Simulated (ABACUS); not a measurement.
Band-structure run of PbTe (part 1 of 2)

The run: band-structure run of PbTe (Fm-3m, 2 atoms in the cell). Method and program: Kohn-Sham DFT of a periodic cell, PBE, SG15 ONCV 1.2 PBE, no spin polarisation (ABACUS 3.10.1).

The structure derives from an entry of the Crystallography Open Database. It belongs to a series of runs on one base structure; here: bands on the converged density.

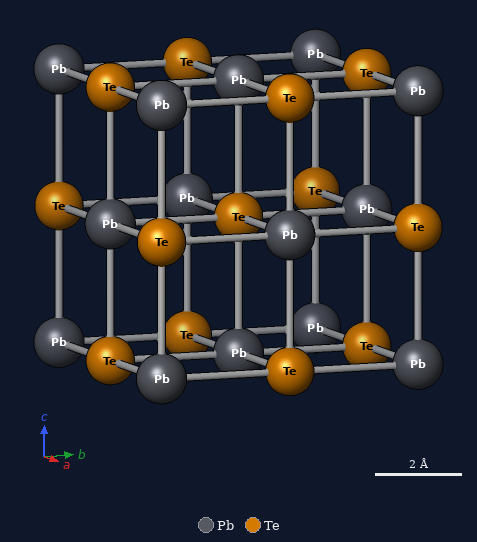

Fig. 1: The input geometry (ball-and-stick view of the cell 4 times as large as that of the calculation, set on its symmetry axes, seen slightly off an axis). Near neighbours in the crystal (not all of them lie inside the picture): Pb has 6 Te at 3.23 Å; Te has 6 Pb at 3.23 Å.

The input
```
INPUT_PARAMETERS
suffix              TePb
calculation         nscf
basis_type          lcao
pseudo_dir          ./
orbital_dir         ./
symmetry            -1
dft_functional      pbe
ecutwfc             100.0
pseudo_rcut         10
nspin               1
nbands              25
ks_solver           genelpa
smearing_method     fd
smearing_sigma      0.00367493
scf_thr             1e-07
scf_nmax            100
mixing_type         broyden
mixing_beta         0.7
init_chg            file
out_band            1
```

File STRU
```
ATOMIC_SPECIES
Pb 207.2000 Pb_ONCV_PBE-1.2.upf
Te 127.6000 Te_ONCV_PBE-1.2.upf

NUMERICAL_ORBITAL
Pb_confined-atom_8au_2s2p2d.orb
Te_confined-atom_8au_2s2p2d.orb

LATTICE_CONSTANT
8.6347709725

LATTICE_VECTORS
0.0000000000 0.7071067812 0.7071067812
0.7071067812 0.0000000000 0.7071067812
0.7071067812 0.7071067812 0.0000000000

ATOMIC_POSITIONS
Cartesian

Pb
0.0
1
0.0000000000 0.0000000000 0.0000000000 1 1 1

Te
0.0
1
0.7071067812 0.7071067812 0.7071067812 1 1 1
```

File KPT
```
K_POINTS
12
Line
0.00000000 0.00000000 0.00000000 10 // G
0.50000000 0.00000000 0.50000000 10 // X
0.50000000 0.25000000 0.75000000 10 // W
0.37500000 0.37500000 0.75000000 10 // K
0.00000000 0.00000000 0.00000000 10 // G
0.50000000 0.50000000 0.50000000 10 // L
0.62500000 0.25000000 0.62500000 10 // U
0.50000000 0.25000000 0.75000000 10 // W
0.50000000 0.50000000 0.50000000 10 // L
0.37500000 0.37500000 0.75000000 1 // K
0.62500000 0.25000000 0.62500000 10 // U
0.50000000 0.00000000 0.50000000 1 // X
```

Launched with:
```bash
OMP_NUM_THREADS=1 mpirun -np 4 abacus > log
```

Output
```
ABACUS v3.10.1

               Atomic-orbital Based Ab-initio Computation at UStc

 ------------------------------------------------------------------------------------

 READING GENERAL INFORMATION
                           global_out_dir = OUT.TePb/
                           global_in_card = INPUT
                               pseudo_dir = ./
                              orbital_dir = ./
                                    DSIZE = 4
                                    GSIZE = 1

 READING UNITCELL INFORMATION
                                    ntype = 2
                  lattice constant (Bohr) = 8.63477
              lattice constant (Angstrom) = 4.56932

 READING ATOM TYPE 1
                               atom label = Pb
                      L=0, number of zeta = 2
                      L=1, number of zeta = 2
                      L=2, number of zeta = 2
             number of atom for this type = 1

 READING ATOM TYPE 2
                               atom label = Te
                      L=0, number of zeta = 2
                      L=1, number of zeta = 2
                      L=2, number of zeta = 2
             number of atom for this type = 1

                        TOTAL ATOM NUMBER = 2
CARTESIAN COORDINATES ( UNIT =       8.634770972500 Bohr ).
    atom                   x                   y                   z     mag                  vx                  vy                  vz
tauc_Pb1            0.0000000000        0.0000000000        0.0000000000  0.0000        0.0000000000        0.0000000000        0.0000000000
tauc_Te1            0.7071067812        0.7071067812        0.7071067812  0.0000        0.0000000000        0.0000000000        0.0000000000

                          Volume (Bohr^3) = 455.237
                             Volume (A^3) = 67.4591

 Lattice vectors: (Cartesian coordinate: in unit of a_0)
                   +0           +0.707107           +0.707107
            +0.707107                  +0           +0.707107
            +0.707107           +0.707107                  +0
 Reciprocal vectors: (Cartesian coordinate: in unit of 2 pi/a_0)
            -0.707107           +0.707107           +0.707107
            +0.707107           -0.707107           +0.707107
            +0.707107           +0.707107           -0.707107
 The esolver type has been set to : ksdft_lcao

                PAO radial cut off (Bohr) = 10

 Read in pseudopotential file is Pb_ONCV_PBE-1.2.upf
                     pseudopotential type = NC
          exchange-correlation functional = PBE
                 nonlocal core correction = 0
                        valence electrons = 14
                                     lmax = 3
                           number of zeta = 0
                     number of projectors = 8
                           L of projector = 0
                           L of projector = 0
                           L of projector = 1
                           L of projector = 1
                           L of projector = 2
                           L of projector = 2
                           L of projector = 3
                           L of projector = 3
                PAO radial cut off (Bohr) = 10

 Read in pseudopotential file is Te_ONCV_PBE-1.2.upf
                     pseudopotential type = NC
          exchange-correlation functional = PBE
                 nonlocal core correction = 0
                        valence electrons = 16
                                     lmax = 2
                           number of zeta = 0
                     number of projectors = 6
                           L of projector = 0
                           L of projector = 0
                           L of projector = 1
                           L of projector = 1
                           L of projector = 2
                           L of projector = 2
     initial pseudo atomic orbital number = 0

 SETUP THE ELECTRONS NUMBER
            electron number of element Pb = 14
      total electron number of element Pb = 14
            electron number of element Te = 16
      total electron number of element Te = 16
            AUTOSET number of electrons:  = 30
                           occupied bands = 15
                                   NLOCAL = 36
                                   NBANDS = 25
                                   NBANDS = 25
                                   NLOCAL = 36

%%%%%%%%%%%%%%%%%%%%%%%%%%%%%%%%%%%%%%%%%%%%%%%%%%%%%%%%%%%%%%%%%%%%%%%%%%%%%%%%%%%%%%%%%%%%%%%%%%%%%%%%%%
 Warning: the number of valence electrons in pseudopotential > 4 for Pb: [Xe] 4f14 5d10 6s2 6p2
 Warning: the number of valence electrons in pseudopotential > 6 for Te: [Kr] 4d10 5s2 5p4
 Pseudopotentials with additional electrons can yield (more) accurate outcomes, but may be less efficient.
 If you're confident that your chosen pseudopotential is appropriate, you can safely ignore this warning.
%%%%%%%%%%%%%%%%%%%%%%%%%%%%%%%%%%%%%%%%%%%%%%%%%%%%%%%%%%%%%%%%%%%%%%%%%%%%%%%%%%%%%%%%%%%%%%%%%%%%%%%%%%

 SETUP THE PLANE WAVE BASIS
 energy cutoff for charge/potential (unit:Ry) = 400
            fft grid for charge/potential = [ 60, 60, 60 ]
                        fft grid division = [ 3, 3, 3 ]
        big fft grid for charge/potential = [ 20, 20, 20 ]
                                     nbxx = 2000
                                     nrxx = 54000

 SETUP PLANE WAVES FOR CHARGE/POTENTIAL
                    number of plane waves = 61527
                         number of sticks = 2053

 PARALLEL PW FOR CHARGE/POTENTIAL
     PROC   COLUMNS(POT)             PW
        1            513          15381
        2            514          15385
        3            513          15380
        4            513          15381
 --------------- sum -------------------
        4           2053          61527
                            number of |g| = 503
                                  max |g| = 754
                                  min |g| = 1.5

----------- Double Check Mixing Parameters Begin ------------
mixing_type: broyden
mixing_beta: 0.7
mixing_gg0: 1
mixing_gg0_min: 0.1
mixing_ndim: 8
----------- Double Check Mixing Parameters End ------------

 SETUP K-POINTS
                                    nspin = 1
                                   nkstot = 102
K-POINTS DIRECT COORDINATES
 KPOINTS    DIRECT_X    DIRECT_Y    DIRECT_Z  WEIGHT
       1  0.00000000  0.00000000  0.00000000  1.0000
       2  0.05000000  0.00000000  0.05000000  1.0000
       3  0.10000000  0.00000000  0.10000000  1.0000
       4  0.15000000  0.00000000  0.15000000  1.0000
       5  0.20000000  0.00000000  0.20000000  1.0000
       6  0.25000000  0.00000000  0.25000000  1.0000
       7  0.30000000  0.00000000  0.30000000  1.0000
       8  0.35000000  0.00000000  0.35000000  1.0000
       9  0.40000000  0.00000000  0.40000000  1.0000
      10  0.45000000  0.00000000  0.45000000  1.0000
      11  0.50000000  0.00000000  0.50000000  1.0000
      12  0.50000000  0.02500000  0.52500000  1.0000
      13  0.50000000  0.05000000  0.55000000  1.0000
      14  0.50000000  0.07500000  0.57500000  1.0000
      15  0.50000000  0.10000000  0.60000000  1.0000
      16  0.50000000  0.12500000  0.62500000  1.0000
      17  0.50000000  0.15000000  0.65000000  1.0000
      18  0.50000000  0.17500000  0.67500000  1.0000
      19  0.50000000  0.20000000  0.70000000  1.0000
      20  0.50000000  0.22500000  0.72500000  1.0000
      21  0.50000000  0.25000000  0.75000000  1.0000
      22  0.48750000  0.26250000  0.75000000  1.0000
      23  0.47500000  0.27500000  0.75000000  1.0000
      24  0.46250000  0.28750000  0.75000000  1.0000
      25  0.45000000  0.30000000  0.75000000  1.0000
      26  0.43750000  0.31250000  0.75000000  1.0000
      27  0.42500000  0.32500000  0.75000000  1.0000
      28  0.41250000  0.33750000  0.75000000  1.0000
      29  0.40000000  0.35000000  0.75000000  1.0000
      30  0.38750000  0.36250000  0.75000000  1.0000
[... 72 further k points ...]

           k-point number in this process = 102
       minimum distributed K point number = 102

[... K-POINTS CARTESIAN COORDINATES: 102 rows ...]

[... K-POINTS DIRECT COORDINATES: 102 rows ...]

 SETUP PLANE WAVES FOR WAVE FUNCTIONS
     energy cutoff for wavefunc (unit:Ry) = 100
              fft grid for wave functions = [ 60, 60, 60 ]
                    number of plane waves = 9185
                         number of sticks = 583

 PARALLEL PW FOR WAVE FUNCTIONS
     PROC   COLUMNS(POT)             PW
        1            146           2297
        2            146           2296
        3            146           2297
        4            145           2295
 --------------- sum -------------------
        4            583           9185

 SET NONLOCAL PSEUDOPOTENTIAL PROJECTORS
 SET NONLOCAL PSEUDOPOTENTIAL PROJECTORS
 max number of nonlocal projetors among all species is 8

 -------------------------------------------
 NONSELF-CONSISTENT
 -------------------------------------------

 SETUP SEARCHING RADIUS FOR PROGRAM TO SEARCH ADJACENT ATOMS
                  longest orb rcut (Bohr) = 8
   longest nonlocal projector rcut (Bohr) = 3.68
                     search radius (Bohr) = 23.4
              searching radius is (Bohr)) = 23.4
         searching radius unit is (Bohr)) = 8.63
                         PeriodicBoundary = 1
                        Radius(unit:lat0) = 2.71
                                   glayer = [ 5, 5, 5 ]
                             glayer_minus = [ 4, 4, 4 ]

Find the coordinate range of the input atom(unit:lat0).
                                  min_tau = [ -5.66, -5.66, -5.66 ]
                                  max_tau = [ 6.36, 6.36, 6.36 ]
                                BoxNumber = [ 9, 9, 9 ]
```

The ABACUS run behind this: 2 atoms in its input, one SCF iteration, on 4 MPI ranks of Intel Xeon 6975P-C (Granite Rapids).
